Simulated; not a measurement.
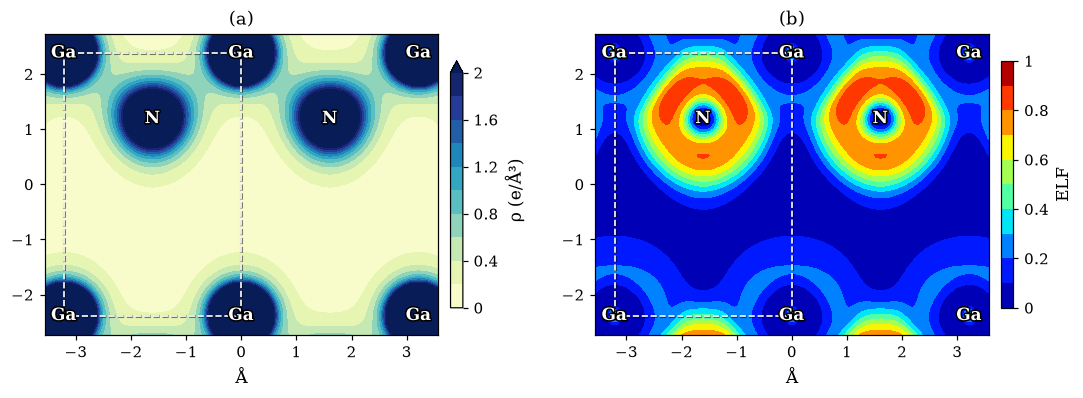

GaN. (a) valence charge density (pseudo); (b) ELF on the (010) plane of the conventional cell.

Space group I-4m2; a structure from a database of computed crystals, not necessarily the ambient phase; changed on purpose from its base cell (mode 4 frozen in at +0.000 Å, normal strain along x +0.0467); computed pressure about −7 GPa in this cell.

All numbers below come from DFT PBE, scalar-relativistic, plane waves, PAW.

> What does the map show?

The section cuts through Ga and N sites. Ga–N (2.00 Å): ρ is about 0.67 e/Å³ halfway; the ELF peaks at about 0.85 in the valence shell of N, 0.7 Å from its nucleus, and is about 0.45 at the midpoint. Between the atoms the lowest density in this plane is 0.03 e/Å³.

> Does the calculation give a band gap?

It is gapped, with a Kohn–Sham gap of 1.2 eV on the k-point mesh (the band edges may lie off the mesh, which would make the gap smaller).

Run time: the PBE single point behind this (2 atoms in its input) took 5.3 s (wall time) on one thread of Arm Neoverse V1, with a peak memory of 0.34 GiB. The host was shared with other jobs. The program was a development build.
